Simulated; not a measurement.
# O_i (6-fold void) in Ga2O3 (R-3c), charge 0, part 2 of 2

One charge state (0) of a self-interstitial in Ga2O3 (R-3c), run in a cell of 80 host atoms with 1 O put in.

Plane-wave PAW DFT, PBEsol; relaxation and single points of a defect supercell.

So far: The structure; Relaxation, PBEsol.

## 2. Relaxation, PBEsol (continued)

Level of this step: plane-wave PAW DFT, PBEsol; relaxation of all atoms of a defect supercell; PAW set soft_1.

Relaxation path:

| step | energy less that of the first step (eV) | largest force component (eV/Å) |
| --- | --- | --- |
| 1 | 0.0000 | 2.6831 |
| 2 | -1.9759 | 0.9984 |
| 3 | -2.6521 | 0.3444 |
| 4 | -2.6664 | 0.1779 |
| 5 | -2.6731 | 0.0301 |
| 6 | -2.6733 | 0.0025 |

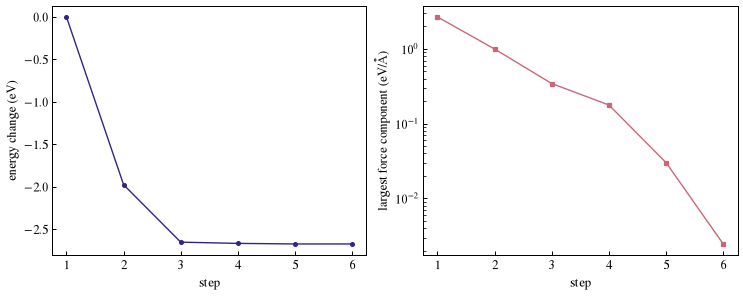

Energy and largest force along the relaxation.

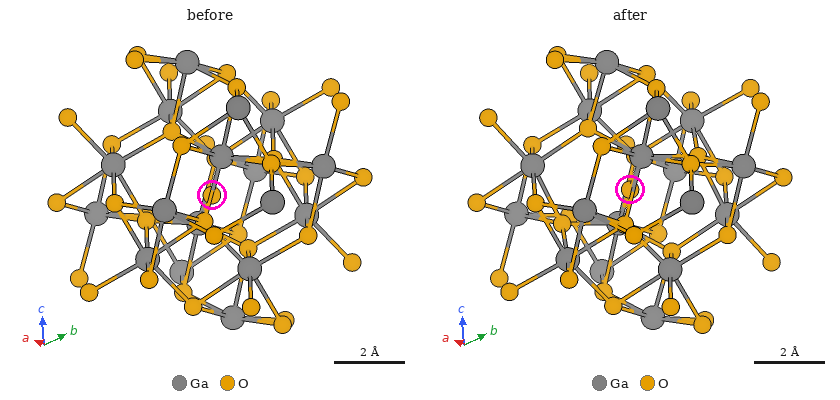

Before and after: the atoms that start within 5 Å of the centre. O81, which moves most, is ringed if it is among them.

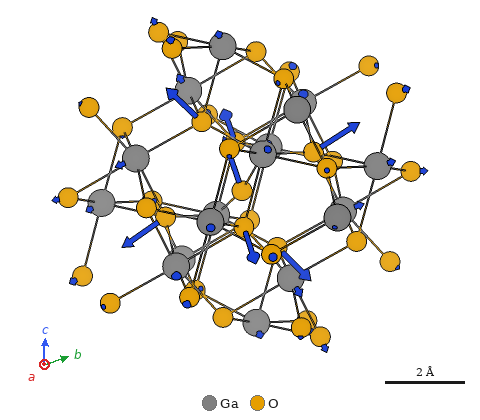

Displacements in the relaxation from the typed sites near the centre, exaggerated; the longest in the cell stands for 0.18 Å.

The atoms that moved most (Å, from the sites as typed, ahead of the random displacement):

| atom | dx | dy | dz | length |
| --- | --- | --- | --- | --- |
| O81 | -0.013 | -0.174 | 0.021 | 0.175 |
| O6 | 0.053 | 0.141 | 0.070 | 0.166 |
| O55 | -0.146 | -0.021 | 0.070 | 0.164 |
| O37 | 0.094 | -0.113 | 0.071 | 0.163 |
| O49 | -0.089 | 0.110 | -0.072 | 0.158 |
| O28 | 0.138 | 0.025 | -0.072 | 0.157 |
| O80 | -0.048 | -0.129 | -0.072 | 0.155 |
| Ga4 | -0.014 | 0.035 | -0.020 | 0.043 |

The largest force component ends at 0.0025 eV/Å, within the tolerance of 0.02 eV/Å. The energy fell by 2.67 eV, counted from the randomly displaced start.

Neighbours of O81 at the end:

| atom | distance (Å) |
| --- | --- |
| Ga13 | 1.946 |
| Ga61 | 1.969 |
| O6 | 2.226 |
| O55 | 2.226 |
| O37 | 2.226 |
| O80 | 2.241 |
| O28 | 2.241 |
| O49 | 2.241 |

## 3. Single point

The relaxed structure is kept and the sampling changed to a 2×2×2 shifted mesh. This run also reports how far each state near the gap is spread, and the spin density at the nuclei.

The sampling is now a 2×2×2 shifted mesh.

File q0_M2.point/input.yaml:

```yaml
crystal:
  checkpoint: "../q0_M2.relax.run"
  host: checkpoint
basis:
  ecutwfc: 420
  xc_grid: 2
hamiltonian:
  xc: pbesol
  pseudopotentials: { kind: paw, paw: { folder: soft_1 }, xc_functional: pbe }
kpoints:
  mp_grid: { grid: [2, 2, 2], shift: [0.5, 0.5, 0.5] }
magnetization:
  spin_polarized: true
  initial_magnetization: 2
  spin_locking: { lock_magnetization: hard }
scf:
  occupations: { method: fermi_dirac, width: 0.01 }
  max_iter: 60
output:
  forces: true
  eigenvalues: true
  charged_corrections:
    epsilon: [4.48, 4.48, 4.34]
    static_epsilon: [13.08, 13.08, 18.82]
    defect_position: [0.011448, 0.008816, 0.479736]
  eigenstates: { localisation: true }
  populations: true
  efg: {}
  band_densities: [{ bands: [v1, v1] }, { bands: [c1, c1] }]
  write_density: true
  write_potential: true
  volumetric_format: npy
  elf: true
checkpoint:
  read: "../q0_M2.relax.run"
  write: "../q0_M2.point.run"
  compress: false
  write_wavefunctions: false
  write_every: 100000
```

Run with:

```console
$ dft run input.yaml --threads 4 --pin off --max-ram 15073MiB --backend cpu --events-out ev --progress --plain --runs-dir out
```

Numbers of over 12 decimals in the logs are rounded to 6 here.

Output:

```text
[...]
crystal.checkpoint: the structure is that of <dir>, a `relax` run, at its step 6: its result, under pbesol at a charge of 0 e; 81 atoms read, 0 with a starting moment; crystal.structure_sha256 for this input is
[...]
Crystal: 81 atoms, lattice volume = 776.784 Å³
Basis set: ecut = 420 eV, 15215 PW (Γ), exchange–correlation on 144×144×144 points (8 copies of the dense FFT grid, shifted against one another)
Bands: 437, of which v1, the nominal top of the filled ones, is band 355 counted from 1 (354 counted from 0)
Symmetry: 1 space group operations
[...]
k-points: 4 of 8 (time reversal used)
[...]
Stability of the state it starts from, as read at its close in the collinear treatment: not read negative (Ritz values of 1 − χ₀K, real part plus size of imaginary part, from 0.92 to 1.0, by its mixing steps under no symmetry); [...]
Starting moments: Σ|m| = 2 μB on 81 of 81 sites; this step starts from the density that it was given
[...]
iter 1 solved again at ethr=7.39e-7 eV; its pass at ethr=3.10e-3 eV (dr2=5.25e-3 eV) is discarded
[...]
SCF iter   7: F=-147288.049884 eV  HF=-147288.049884 eV  |F-HF|=2.92e-8  |Δ(HF+E_count)|=   9.02e-8  Δρ=2.16e-6 (↑1.49e-6 ↓2.16e-6)  dr2=9.09e-8  dr2_m=4.63e-9  M=2.000 μB ∫|m|=2.160 μB  ethr=1.41e-11  ⟨swp⟩=8.0  Hψ=22219  notcnv=0
SCF 1 converged in 7 iterations: F = -147288.049884 eV  dr2 = 9.09e-8
[...]
SCF converged after 7 iterations
[...]
Magnetization: 2.0000 μB (356.0000 up, 354.0000 down)
Absolute magnetization: 2.1597 μB (∫|ρ↑−ρ↓|, with the PAW one-centre terms)
[...]
Per-site moments (μB) at R_I (Å): [(-4.151751520199522e-5, 0.794818), (0.000181945, 0.793942), (0.00120194, 0.790262), [... 78 left out ...]
Free energy (F): -147288.049884 eV
[...]
Internal energy: -147288.049884 eV  (E = F + TS)
E sigma→0 (E₀):  -147288.049884 eV
Fermi energy:    10.360019 (↑ 10.866414, ↓ 10.360019) eV
[...]
--- Forces (eV/Å), atoms counted from 1 ---
  atom   1  Ga     0.00037637    -0.00348013     0.00421878
  atom   2  Ga     0.00040451    -0.00395374     0.00225838
  [... 1 atom left out ...]
  atom   4  Ga    -0.00099108    -0.00061065    -0.00277145
  [... 1 atom left out ...]
  atom   6  O      0.01004534    -0.02613391     0.01654295
  [... 6 atoms left out ...]
  atom  13  Ga     0.00017160     0.00008658     0.00829551
  [... 14 atoms left out ...]
  atom  28  O     -0.01502297    -0.02198473    -0.01540946
  [... 8 atoms left out ...]
  atom  37  O     -0.02775754     0.00483663     0.01673786
  [... 11 atoms left out ...]
  atom  49  O      0.02685257    -0.00215321    -0.01565444
  [... 5 atoms left out ...]
  atom  55  O      0.01782150     0.02062134     0.01643967
  [... 5 atoms left out ...]
  atom  61  Ga    -0.00019844    -0.00014440    -0.00839197
  [... 18 atoms left out ...]
  atom  80  O     -0.01204085     0.02429557    -0.01564526
  atom  81  O      0.00018067     0.00063347    -0.00484611
  max |Σ_I F_I| component: 4.27e-6 eV/Å
--- PAW observables at the nuclei: V_zz in 10²¹ V/m², potentials from the cell's mean, atoms counted from 1 ---
  [... 6 lines on atoms farther from the defect left out ...]
  atom   4  Ga V_zz =    -1.941939   η = 0.9894   by run symmetry: allowed
            electrostatic potential = -4134.751718 V   contact ρ = 191120.798024 e/Å³   contact ρ_s (e/Å³): all electrons -0.070316, valence -0.069103
  [... 2 lines on atoms farther from the defect left out ...]
  atom   6  O  V_zz =    +3.578078   η = 0.6889   by run symmetry: allowed
[...]
atom  13  Ga V_zz =    -3.744288   η = 0.0002   by run symmetry: allowed
[...]
atom  28  O  V_zz =    +3.629792   η = 0.8093   by run symmetry: allowed
[...]
atom  37  O  V_zz =    +3.583581   η = 0.6885   by run symmetry: allowed
[...]
atom  49  O  V_zz =    +3.631618   η = 0.8101   by run symmetry: allowed
[...]
atom  55  O  V_zz =    +3.581546   η = 0.6884   by run symmetry: allowed
[...]
atom  61  Ga V_zz =    -2.782228   η = 0.0013   by run symmetry: allowed
[...]
atom  80  O  V_zz =    +3.627171   η = 0.8084   by run symmetry: allowed
[...]
atom  81  O  V_zz =   -11.493213   η = 0.0002   by run symmetry: allowed
[...]
--- Band table (eV; the first three rows and the last of 8) ---
[...]
[... further k-points left out ...]
--- Löwdin populations: 81 sites ---
  site symbol       q [e]    m [muB]
     0     Ga     11.9763    -0.0003
     1     Ga     11.9770     0.0001
  [... 1 atom left out ...]
     3     Ga     11.9811    -0.0046
  [... 1 atom left out ...]
     5      O      6.6073     0.1345
  [... 6 atoms left out ...]
    12     Ga     11.9798    -0.0237
  [... 14 atoms left out ...]
    27      O      6.6105     0.1200
  [... 8 atoms left out ...]
    36      O      6.6074     0.1342
  [... 11 atoms left out ...]
    48      O      6.6106     0.1199
  [... 5 atoms left out ...]
    54      O      6.6074     0.1343
  [... 5 atoms left out ...]
    60     Ga     11.9811    -0.0222
  [... 18 atoms left out ...]
    79      O      6.6105     0.1203
    80      O      6.2215     1.2210
  spilling = 0.002475 (of n_electrons = 710.000000)
--- Band densities, each state counted as filled ---
  window                                       electrons  max residual (eV)  cut levels
  bands: [v1, v1]                    1.000000 + 1.000000             8.9e-5           2
  bands: [c1, c1]                    1.000000 + 1.000000             8.9e-5           2
```

It took 5.7 min on 4 threads of Arm Neoverse V2, shared host; peak memory 6.4 GiB.

Reading the cycles: dr2 is the Hartree energy of the density residual (eV), the measure of convergence; HF is the Harris–Foulkes estimate of the energy, which meets the free energy F at convergence.

Under PBEsol at a 2×2×2 shifted mesh the largest force component on this structure is 0.04 eV/Å.

States next to the filling edge at the first k-point, on the run's own zero (eigenstates.tsv). The participation number counts the atoms that a state is spread over, of 81; bands count from 0.

| spin | band | energy (eV) | occupation | participation | largest share on | share |
| --- | --- | --- | --- | --- | --- | --- |
| down | 348 | 8.877 | 1.00 | 35.8 | O28 | 0.05 |
| down | 349 | 8.878 | 1.00 | 35.3 | O5 | 0.05 |
| down | 350 | 8.882 | 1.00 | 44.3 | O69 | 0.04 |
| down | 351 | 8.899 | 1.00 | 40.2 | O40 | 0.04 |
| down | 352 | 8.902 | 1.00 | 39.3 | O27 | 0.05 |
| down | 353 | 9.866 | 1.00 | 7.9 | O81 | 0.29 |
| down | 354 | 10.818 | 0.00 | 3.1 | O81 | 0.54 |
| down | 355 | 10.819 | 0.00 | 3.1 | O81 | 0.54 |
| down | 356 | 12.282 | 0.00 | 79.8 | Ga14 | 0.01 |
| down | 357 | 14.126 | 0.00 | 80.2 | O8 | 0.01 |
| down | 358 | 15.181 | 0.00 | 68.2 | Ga34 | 0.03 |
| up | 350 | 8.848 | 1.00 | 43.7 | O69 | 0.04 |
| up | 351 | 8.879 | 1.00 | 37.7 | O50 | 0.06 |
| up | 352 | 8.881 | 1.00 | 37.9 | O5 | 0.06 |
| up | 353 | 9.366 | 1.00 | 10.6 | O81 | 0.23 |
| up | 354 | 9.453 | 1.00 | 7.8 | O81 | 0.28 |
| up | 355 | 9.453 | 1.00 | 7.8 | O81 | 0.28 |
| up | 356 | 12.265 | 0.00 | 79.8 | Ga14 | 0.01 |
| up | 357 | 14.106 | 0.00 | 80.2 | O8 | 0.01 |
| up | 358 | 15.161 | 0.00 | 67.7 | Ga34 | 0.03 |
| up | 359 | 15.162 | 0.00 | 67.7 | Ga22 | 0.03 |
| up | 360 | 15.171 | 0.00 | 45.4 | Ga61 | 0.07 |

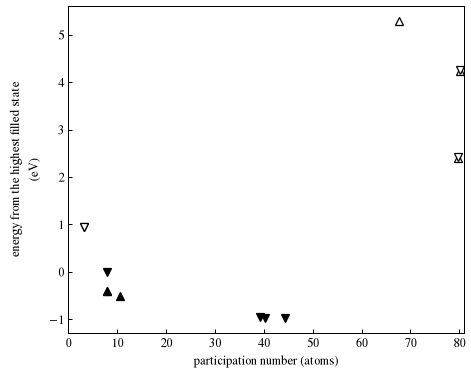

States next to the filling edge at the first k-point: energy against spread. Filled marks are occupied, open marks empty; triangles up and down are the spins.

Under PBEsol at the first k-point of a 2×2×2 shifted mesh, the highest filled state is spin down, spread over 8 of 81 atoms, and the lowest empty one, 0.95 eV above it, is spin down, spread over 3 of 81 atoms.

Valence electrons by atom (Löwdin), nearest atoms first, with the excess over far atoms of the same element, which can also hold differences between inequivalent host sites (the log counts sites from 0):

| atom | distance from the centre (Å) | electrons | excess |
| --- | --- | --- | --- |
| O81 | 0.18 | 6.222 | -0.423 |
| Ga61 | 1.96 | 11.981 | 0.004 |
| Ga13 | 1.97 | 11.980 | 0.003 |
| O49 | 2.11 | 6.611 | -0.034 |
| O6 | 2.11 | 6.607 | -0.037 |
| O28 | 2.23 | 6.611 | -0.034 |
| O55 | 2.25 | 6.607 | -0.037 |
| O80 | 2.36 | 6.610 | -0.034 |

The largest moments in the atoms' spheres: O81 1.07, O6 0.12, O55 0.12, O37 0.12, O80 0.11, O28 0.11 μB.

Isotropic hyperfine couplings from the contact spin densities (Fermi contact term with core polarisation, no dipolar part), the largest:

| atom | isotope | distance from the centre (Å) | contact spin density (e/Å³) | A (MHz) |
| --- | --- | --- | --- | --- |
| Ga13 | 69Ga | 1.97 | -0.731 | -58.3 |
| Ga61 | 69Ga | 1.96 | -0.650 | -51.8 |
| O81 | 17O | 0.18 | 0.330 | -14.8 |
| O6 | 17O | 2.11 | 0.188 | -8.5 |
| O55 | 17O | 2.25 | 0.188 | -8.4 |
| O37 | 17O | 2.36 | 0.188 | -8.4 |
| O80 | 17O | 2.36 | 0.164 | -7.4 |
| O28 | 17O | 2.23 | 0.164 | -7.4 |
| O49 | 17O | 2.11 | 0.164 | -7.3 |
| Ga4 | 69Ga | 2.76 | -0.0703 | -5.6 |

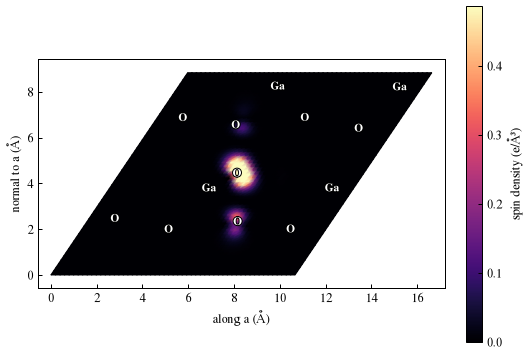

Spin density in the ab plane at fractional z = 0.480, through the centre, with atoms of Ga and O within 0.45 Å of it.

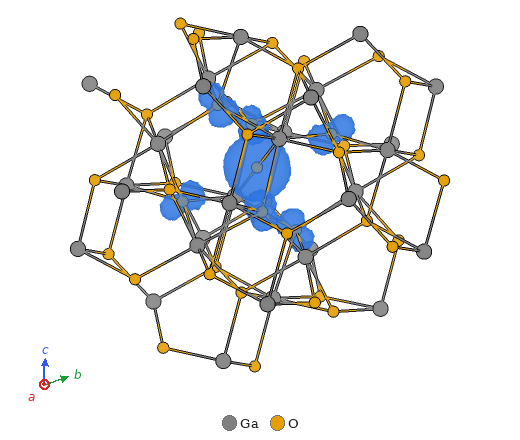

Surface of spin density = 0.072 e/Å³, which holds about 70 % of the integral of its size. Atoms within 5.5 Å of the centre are drawn.

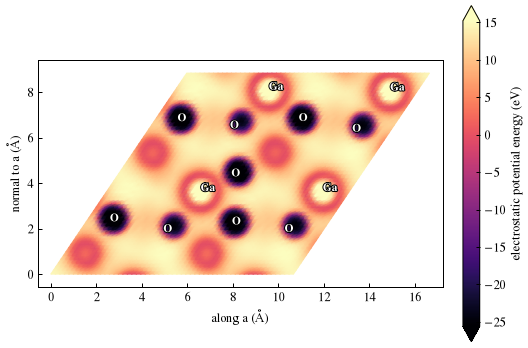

Electrostatic potential energy in the ab plane at fractional z = 0.480, through the centre, with atoms of Ga and O within 0.45 Å of it. With pseudopotentials it is smooth inside the atoms' cores, unlike the true potential.

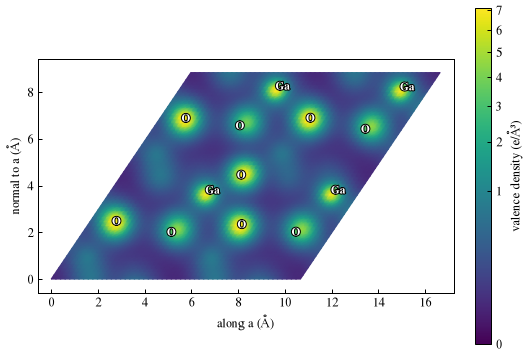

Valence density in the ab plane at fractional z = 0.480, through the centre, with atoms of Ga and O within 0.45 Å of it. It is the smooth field of the valence electrons, not physical close to the nuclei. The colour scale is stretched toward low values.

From the caveats of place-levels on the PBEsol run of this state at a 2×2×2 shifted mesh, each cut to its opening words:

- charge 0 (2 μB): its displacements don't fall off away from the defect: farther atoms stand 0.01 Å off the host's places

## 4. Results

```yaml
charge: 0
total_moment: 2.00 μB, locked in the input
energy_over_the_lowest_state_of_this_charge_uncorrected: 1.76 eV
energy_gained_in_the_first_finished_relaxation_of_this_state_as_set_up: 2.67 eV, from the start as set up
largest_displacement_from_the_places_given_at_the_start: 0.18 Å
neighbours_of_o81: Ga 1.95, Ga 1.97, O 2.23, O 2.23, O 2.23, O 2.24, O 2.24, O 2.24 Å
highest_filled_state_at_the_first_k_point: spin down, spread over 8 of 81 atoms
lowest_empty_state_at_the_first_k_point: 0.95 eV above it, spin down, spread over 3 of 81 atoms
largest_moment_in_an_atom_s_sphere: 1.07 μB on O81
largest_contact_hyperfine_coupling: -58 MHz (69Ga, Ga13)
```

In words: At charge 0 the cell relaxes by 2.67 eV from its start (a figure that depends in part on that start) in its first finished relaxation; after the last one (PBEsol) atoms stand up to 0.18 Å from the places given at the start; at the first k-point the highest filled state is spread over 8 of 81 atoms and the lowest empty one lies 0.95 eV above it. place-levels (PBEsol) holds charge 0 at 0 μB (lowest) and 2 μB (1.76 eV over the lowest), and puts (+1/0) at 0.53 eV and (0/−1) at 2.89 eV (no change of the lowest state) above the valence top, with a gap of 2.70 eV. Another run of this charge, with another spin or start, lies 1.76 eV lower under PBEsol at a 2×2×2 shifted mesh, so this is not the ground state. The energy fell by 2.673 eV from the randomly displaced start; against the sites as typed, O81 ends farthest off, by 0.18 Å. Limits: PBEsol makes the gap too small and tends to spread out bound carriers.

[Logs are printed without paths, hosts, clocks, repeated set-up lines and the standing remarks that a program may print on its own settings, such as how far it seeks lower states.]

[Hosts, paths, dates, database ids (printed as entryN), source tags and the programs' standing remarks are cut or masked in the printed files.]

[A defect's name tells the site on which it was built; relaxed atoms can leave that site.]

[For some hosts the program warned that the k-mesh of the response run may be too coarse for force constants and the static dielectric constant; such warnings are not shown here.]
